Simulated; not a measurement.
## Carriers in SnO2 (Cassiterite)

How do electrons and holes move in SnO2 (Cassiterite)? Find the band edges, their curvature and the transport coefficients against doping.

Method: DFT PBEsol, scalar-relativistic, plane waves, PAW; PAW set soft_1.

Experimental background.

For SnO2, rutile (bulk crystal), “Study on the Photocatalytic Properties of Flower-Shaped SnO2” (2022, pmc:9565917) quotes earlier work: band gap (experimental gap quoted from earlier work) 3.6 eV [literature value quoted in passing in the paper's theory part; sample, method and …].

This is a report of a sequence of runs, with most program output left out.

## 1. Starting point

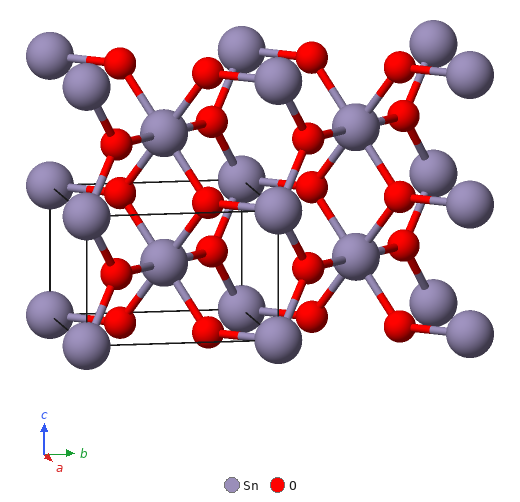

Start, viewed slightly off an axis; tin purple, oxygen red. 1×2×2 cells are drawn. Some periodic images of atoms are drawn too.

## 2. A first look on a coarse mesh

A cheap first run: it tells metal from semiconductor and sets the mesh and the occupations of what follows.

input.yaml

```yaml
crystal:
  lattice:
    - [4.738, 0.0, 0.0]
    - [0.0, 4.738, 0.0]
    - [0.0, 0.0, 3.1865]
  atoms:
    - { symbol: Sn, position: [0.0, 0.0, 0.0] }
    - { symbol: Sn, position: [0.5, 0.5, 0.5] }
    - { symbol: O, position: [0.3071, 0.3071, 0.0] }
    - { symbol: O, position: [0.1929, 0.8071, 0.5] }
    - { symbol: O, position: [0.6929, 0.6929, 0.0] }
    - { symbol: O, position: [0.8071, 0.1929, 0.5] }
kpoints:
  mp_grid: { grid: [4, 4, 6] }
hamiltonian:
  xc: pbesol
  pseudopotentials: { kind: paw, paw: { folder: soft_1 }, xc_functional: pbe }
scf:
  occupations: { method: gaussian, width: 0.1 }
output:
  forces: true
  stress: true
  eigenvalues: true
basis:
  ecutwfc: 600.0
```

Command:

```
dft run input.yaml --threads 4 --pin off --max-ram 16384MiB --backend cpu --events-out ev --progress --plain --runs-dir out
```

Run time: 1.5 s. Hardware: 4 threads of Arm Neoverse V1, shared host; peak memory 0.43 GiB.

A gap read on the k-mesh alone can miss the band edges.

Numbers from this step:

| Quantity | Value |
| --- | --- |
| free energy | -14143.2275 eV |
| pressure | 4.556 GPa |
| energy per atom | -2357.2046 eV |
| volume per atom | 11.92 Å³/atom |
| VBM k | 0, 0, 0 |
| CBM k | 0, 0, 0 |
| gap on the ground-state mesh | 1.181 eV |
| direct gap on the ground-state mesh | 1.181 eV |

Force by atom:

| atom | x (eV/Å) | y (eV/Å) | z (eV/Å) | size |
| --- | --- | --- | --- | --- |
| Sn1 | 0.000 | 0.000 | 0.000 | 0.000 |
| Sn2 | 0.000 | 0.000 | 0.000 | 0.000 |
| O3 | -0.144 | -0.144 | 0.000 | 0.204 |
| O4 | 0.144 | -0.144 | 0.000 | 0.204 |
| O5 | 0.144 | 0.144 | 0.000 | 0.204 |
| O6 | -0.144 | 0.144 | 0.000 | 0.204 |

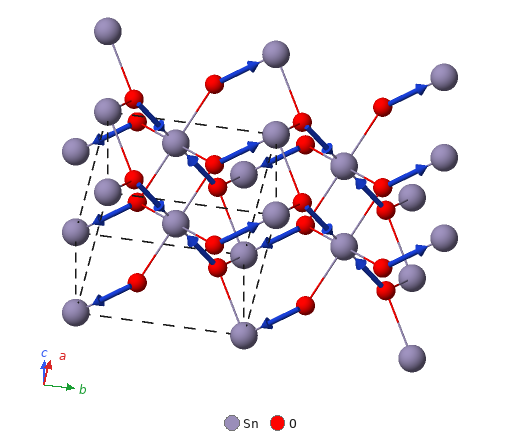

Force as arrows, the longest 0.204 eV/Å. 1×2×2 cells are drawn. Some periodic images of atoms are drawn too.

The cell starts compressed (4.6 GPa), and the mesh shows a gap of 1.18 eV.

## 3. Relaxation

Band edges move by tens of meV for each per cent of volume, so cell and ions are relaxed before anything is read from the bands.

input.yaml, the sections that differ from step 2:

```yaml
kpoints:
  mp_grid: { grid: [6, 6, 8] }
scf:
  occupations: { method: gaussian, width: 0.02 }
output:
  forces: true
  stress: true
  eigenvalues: true
  write_density: true
  write_potential: true
  elf: true
  volumetric_format: npy
relax:
  adjacent_minimum: "off"
  f_tol: 0.005
  max_steps: 80
  cell: { stress_tol: 0.05 }
# crystal, hamiltonian, basis: as in step 2
```

It took 17 s on 4 threads; peak memory 0.51 GiB.

The steps of the relaxation:

| step | energy less that of the first step (eV) | largest force component (eV/Å) | pressure (GPa) | volume (Å³) |
| --- | --- | --- | --- | --- |
| 1 | 0.0000 | 0.1442 | 4.58 | 71.53 |
| 2 | -0.0227 | 0.0083 | 0.28 | 72.98 |
| 3 | -0.0231 | 0.0254 | -0.07 | 73.07 |
| 4 | -0.0232 | 0.0085 | -0.03 | 73.05 |
| 5 | -0.0232 | 0.0000 | 0.00 | 73.03 |
| 6* | -0.0234 | 0.0000 | 0.00 | 73.03 |

Relaxation steps marked * repeat the geometry before them on a plane-wave basis chosen anew for their cell, so energy and pressure can jump there.

The run keeps the 16 symmetry operations that it works with, so distortions that break them were not tested.

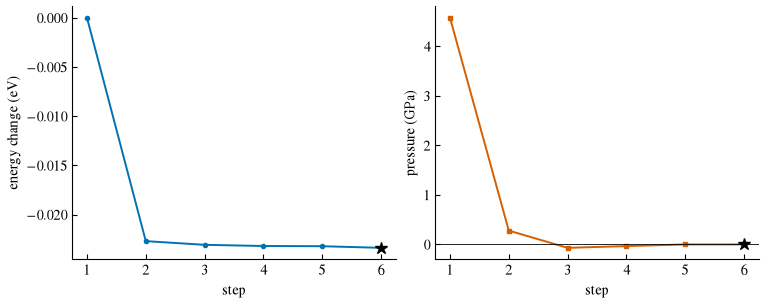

Energy and pressure along the relaxation. Stars mark steps on a basis chosen anew.

| conventional cell, symmetrised | before | after | change |
| --- | --- | --- | --- |
| a (Å) | 4.738 | 4.769 | +0.6 % |
| b (Å) | 4.738 | 4.769 | +0.6 % |
| c (Å) | 3.187 | 3.211 | +0.8 % |
| volume (Å³/atom) | 11.92 | 12.17 | +2.1 % |

The relaxed structure:

```xyz
6
Lattice="4.7687 0.0000 0.0000 0.0000 4.7687 0.0000 0.0000 0.0000 3.2113" Properties=species:S:1:pos:R:3 pbc="T T T"
Sn    0.0000    0.0000    0.0000
Sn    2.3844    2.3844    1.6056
O     1.4606    1.4606    0.0000
O     0.9237    3.8450    1.6056
O     3.3081    3.3081    0.0000
O     3.8450    0.9237    1.6056
```

Numbers from this step:

```
free energy                         : -14143.2521 eV
pressure                            : -2.86e-4 GPa
energy per atom                     : -2357.2087 eV
volume per atom                     : 12.17 Å³/atom
gap on the ground-state mesh        : 0.9249 eV
direct gap on the ground-state mesh : 0.9249 eV
```

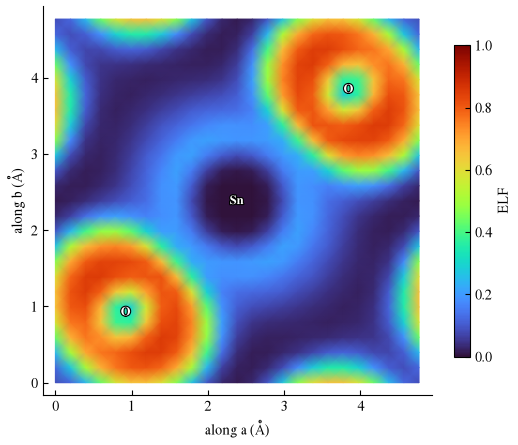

ELF in the ab plane at fractional z = 0.000, with atoms of Sn and O within 0.2 Å of it. It is the smooth field of the valence electrons, not physical close to the nuclei. The map starts off the cell's origin, so that atoms lie inside it.

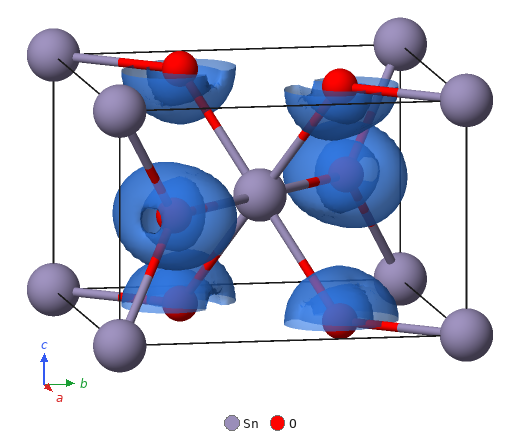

Surface of ELF = 0.77.

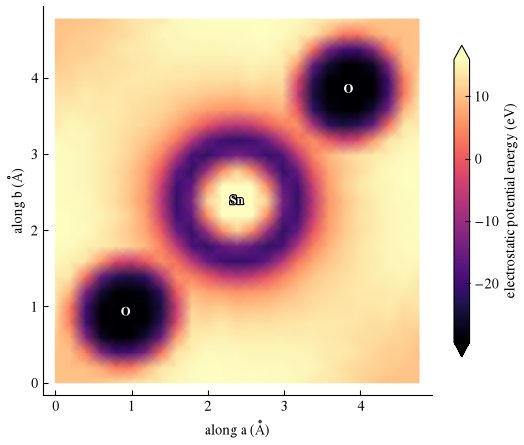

Electrostatic potential energy in the ab plane at fractional z = 0.000, with atoms of Sn and O within 0.2 Å of it. With pseudopotentials it is smooth inside the atoms' cores, unlike the true potential. The map starts off the cell's origin, so that atoms lie inside it.

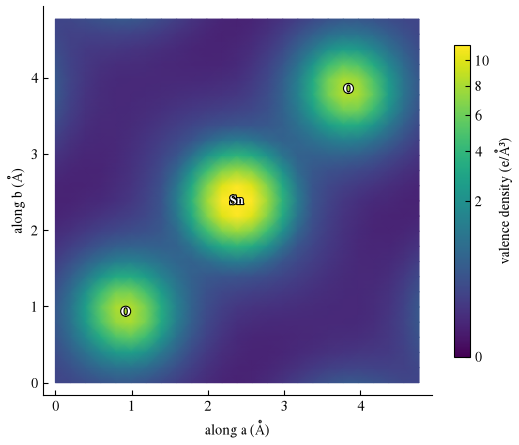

Valence density in the ab plane at fractional z = 0.000, with atoms of Sn and O within 0.2 Å of it. It is the smooth field of the valence electrons, not physical close to the nuclei. The map starts off the cell's origin, so that atoms lie inside it. The colour scale is stretched toward low values.

The cell grew by 2.1 % in volume. From the first step to the last the energy fell by 0.023 eV, across changes of basis, and the largest move was 0.005 Å (O4 and 3 other atoms alike).

## 4. Tighter thresholds

The runs that follow take small differences, which need a base closer to rest than an ordinary relaxation gives.

input.yaml

```yaml
crystal:
  lattice:
    - [4.7687023454, 0.0, 0.0]
    - [0.0, 4.7687023454, 0.0]
    - [0.0, 0.0, 3.2112763929]
  atoms:
    - { symbol: Sn, position: [0.0, 0.0, 0.0] }
    - { symbol: Sn, position: [0.5, 0.5, 0.5] }
    - { symbol: O, position: [0.3062982697, 0.3062982697, 0.0] }
    - { symbol: O, position: [0.1937017303, 0.8062982697, 0.5] }
    - { symbol: O, position: [0.6937017303, 0.6937017303, 0.0] }
    - { symbol: O, position: [0.8062982697, 0.1937017303, 0.5] }
kpoints:
  mp_grid: { grid: [6, 6, 8] }
hamiltonian:
  xc: pbesol
  pseudopotentials: { kind: paw, paw: { folder: soft_1 }, xc_functional: pbe }
scf:
  occupations: { method: fixed }
output:
  forces: true
  stress: true
  eigenvalues: true
basis:
  ecutwfc: 600.0
relax:
  adjacent_minimum: "off"
  f_tol: 0.001
  max_steps: 60
  cell: { stress_tol: 0.01 }
```

It took 6.3 s on 4 threads; peak memory 0.5 GiB.

Little changed from the start: no atom moved by 0.005 Å and no cell edge by 0.1 %.

Numbers from this step:

```
pressure : -3.03e-4 GPa
```

## 5. Band mesh and path

Transport needs the bands over the whole zone. They are solved at fixed density on 10×10×16 points, with empty bands.

input.yaml, the sections that differ from step 4:

```yaml
kpoints:
  mp_grid: { grid: [6, 6, 8] }
  band_path:
    path:
      - [[0.0, 0.0, 0.0], [0.0, 0.5, 0.0], [0.5, 0.5, 0.0], [0.0, 0.0, 0.0], [0.0, 0.0, 0.5], [0.0, 0.5, 0.5], [0.5, 0.5, 0.5], [0.0, 0.0, 0.5]]
      - [[0.0, 0.5, 0.0], [0.0, 0.5, 0.5]]
      - [[0.5, 0.5, 0.0], [0.5, 0.5, 0.5]]
    npoints: 8
scf:
  occupations: { method: gaussian, width: 0.01 }
  n_extra_bands: 12
output:
  eigenvalues: true
  boltztrap: { nscf_kmesh: [10, 10, 16] }
checkpoint:
  read: start.run
  write: ck
  compress: false
  write_wavefunctions: false
  write_every: 100000
# crystal, hamiltonian, basis: as in step 4
# relax: removed
```

Run time: 11 s. Hardware: 4 threads; peak memory 0.64 GiB.

Electronic bands along the path, in eV, zero at the Fermi level of the run; v1 is the highest filled band, c1 the lowest empty one:

| point | v4 | v3 | v2 | v1 | c1 | c2 |
| --- | --- | --- | --- | --- | --- | --- |
| Γ | -1.72 | -1.23 | -1.23 | -0.46 | 0.46 | 5.41 |
| X | -1.68 | -1.68 | -1.09 | -1.09 | 3.68 | 3.68 |
| M | -1.80 | -1.80 | -1.35 | -1.35 | 4.08 | 4.08 |
| Γ | -1.72 | -1.23 | -1.23 | -0.46 | 0.46 | 5.41 |
| Z | -2.10 | -2.10 | -1.71 | -1.71 | 5.42 | 5.42 |
| R | -1.54 | -1.54 | -1.19 | -1.19 | 5.69 | 5.69 |
| A | -1.42 | -1.42 | -1.28 | -1.28 | 4.11 | 4.11 |
| Z | -2.10 | -2.10 | -1.71 | -1.71 | 5.42 | 5.42 |
| jump to X | -1.68 | -1.68 | -1.09 | -1.09 | 3.68 | 3.68 |
| R | -1.54 | -1.54 | -1.19 | -1.19 | 5.69 | 5.69 |
| jump to M | -1.80 | -1.80 | -1.35 | -1.35 | 4.08 | 4.08 |
| A | -1.42 | -1.42 | -1.28 | -1.28 | 4.11 | 4.11 |

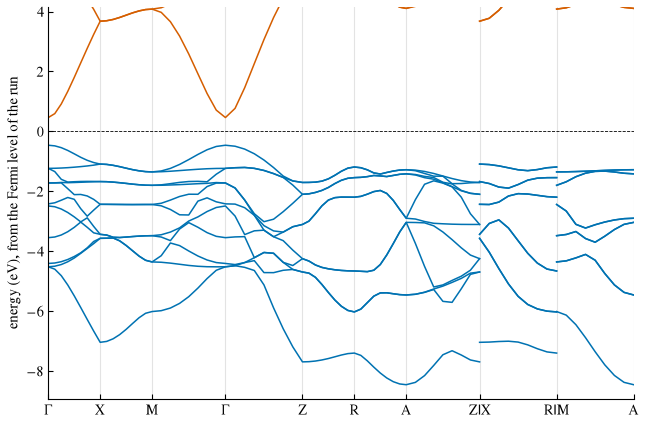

Electronic bands along the path; lines of filled and empty bands in two colours.

The path shows a direct gap of 0.92 eV (valence top at Γ, conduction bottom at Γ).

## 6. Effective masses

The curvature is taken from levels at small steps around each extremum, in 13 directions and at two step lengths.

input.yaml, the sections that differ from step 5:

```yaml
kpoints:
  mp_grid: { grid: [6, 6, 8] }
output:
  eigenvalues: true
  eigenstates:
    kpoints:
      - [0.0, 0.0, 0.0]
      - [0.0060717, 0.0, 0.0]
      - [0.0, 0.0060717, 0.0]
      - [0.0, 0.0, 0.004088724]
      - [0.004293341, 0.004293341, 0.0]
      - [0.004293341, -0.004293341, 0.0]
      - [0.004293341, 0.0, 0.002891165]
      - [0.004293341, 0.0, -0.002891165]
      [... 98 more points cut here ...]
# crystal, hamiltonian, scf, basis, checkpoint: as in step 5
```

The job ended after 7.2 s (4 threads; peak memory 0.5 GiB).

Numbers from this step:

* gap: 0.9249 eV
* least direct gap at the extrema: 0.9249 eV

Principal masses from central differences at 0.008 and 0.03 1/Å; none where several bands meet, where no mass tensor could be fitted or where the gap at the point is too small for a parabola. Band extrema:

| band | point | k1 | k2 | k3 | valleys in the zone | degeneracy | E - E_VBM (eV) | direct gap there (eV) | m1 (m_e) | m2 (m_e) | m3 (m_e) | DOS mass of one valley (m_e) | conductivity mass (m_e) | non-parabolicity (1/eV) |
| --- | --- | --- | --- | --- | --- | --- | --- | --- | --- | --- | --- | --- | --- | --- |
| conduction | Γ | 0 | 0 | 0 | 1 | 1 | 0.9249 | 0.9249 | 0.168 | 0.186 | 0.186 | 0.18 | 0.18 | - |
| valence | Γ | 0 | 0 | 0 | 1 | 1 | 0 | 0.9249 | 1.26 | 1.26 | 1.75 | 1.41 | 1.39 | - |

Cartesian directions of the cell. Directional masses, by row:

| band | point | branch from the edge | offset from the edge (eV) | m along 100 (m_e) | m along 010 (m_e) | m along 001 (m_e) | m along 110 (m_e) | m along 101 (m_e) | m along 011 (m_e) | m along 111 (m_e) |
| --- | --- | --- | --- | --- | --- | --- | --- | --- | --- | --- |
| conduction | Γ | 1 | 0 | 0.186 | 0.186 | 0.168 | 0.186 | 0.177 | 0.177 | 0.18 |
| valence | Γ | 1 | 0 | 1.26 | 1.26 | 1.75 | 1.26 | 1.47 | 1.47 | 1.39 |

The band alignment (eV, zero at the valence-band maximum):

|  | energy (eV) |
| --- | --- |
| conduction Γ | 0.93 |
| valence Γ | 0.00 |

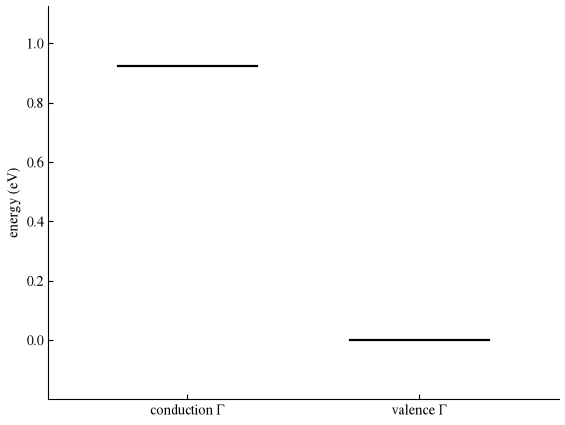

Band alignment.

The refined gap is 0.925 eV, within a few meV of the value on the ground-state mesh.

(Continued in part 2 of 2.)

[Launcher and loader lines and one remark on files are left out of these logs.]

[Logs are printed without paths, hosts, clocks, repeated set-up lines and the standing remarks that a program may print on its own settings, such as how far it seeks lower states.]

[Hosts, paths, dates, database ids (printed as entryN), source tags and the programs' standing remarks are cut or masked in the printed files.]
